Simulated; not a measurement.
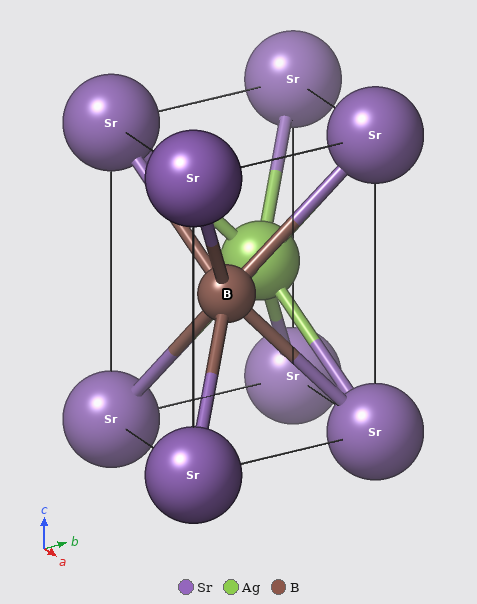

The figure gives a ball-and-stick picture of the atoms, viewed slightly off an axis. The outline marks the conventional unit cell. Cell: a = 4.02 Å, b = 4.02 Å, c = 4.52 Å, α = 90.00°, β = 90.00°, γ = 120.00°.

The initial geometry was a structure type filled with these elements by a generator (whether the compound takes this form wasn't checked). Earlier steps of the study may have refined or changed the cell and positions. The program was used for an electronic-structure calculation on it.

Notes on the structure:

Answer. The solid is SrAgB. It is primitive hexagonal, space group P-6m2 (No. 187). Atoms per cell: 3 (1 Sr, 1 Ag, 1 B). Sr is surrounded by six Ag and six B (about 3.2 Å to Ag, 3.2 Å to B). Each Ag has six Sr and three B (about 3.2 Å to Sr, 2.3 Å to B). B is coordinated by six Sr and three Ag (about 3.2 Å to Sr, 2.3 Å to Ag). The bonds build a three-dimensional framework.

The calculation used an electronic-structure code, DFT PBE, scalar-relativistic, plane waves, PAW, with E_cut = 420 eV, a 12×12×10 mesh of k-points, Gaussian smearing of 0.1 eV, no spin polarisation.

Is it conducting or gapped at this level?

Answer. A metal: bands cross the Fermi level.

What charge does Bader's analysis assign to each element?

Answer. Sr +1.31 e; Ag -0.60 e; B -0.71 e.

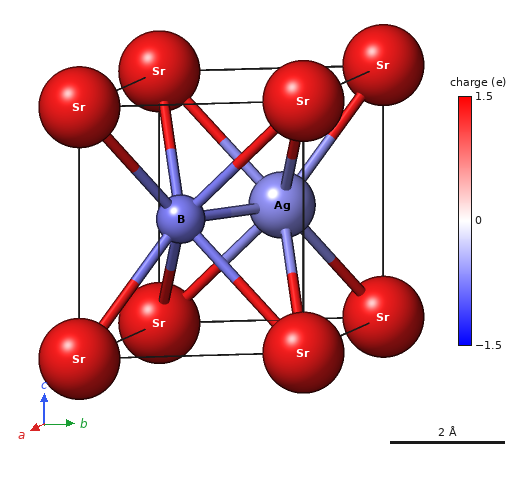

The atoms coloured by those charges. The run's cell of 3 atoms is drawn.

Do the forces and the stress vanish for this geometry?

Answer. Yes. All forces vanish to within 0.01 eV/Å. The pressure is 0.0 GPa, close to zero.

Timing: the PBE single point behind this (3 atoms in its input) took 69 s of wall time on one thread of Intel Xeon Platinum 8259CL (Skylake/Cascade Lake), with a peak memory of 0.52 GiB. Command: `dft run input.yaml --threads 1 --pin off --max-ram 2560MiB --backend cpu --events-out ev --progress --plain --runs-dir out`. The host was shared, and the program was a development build.
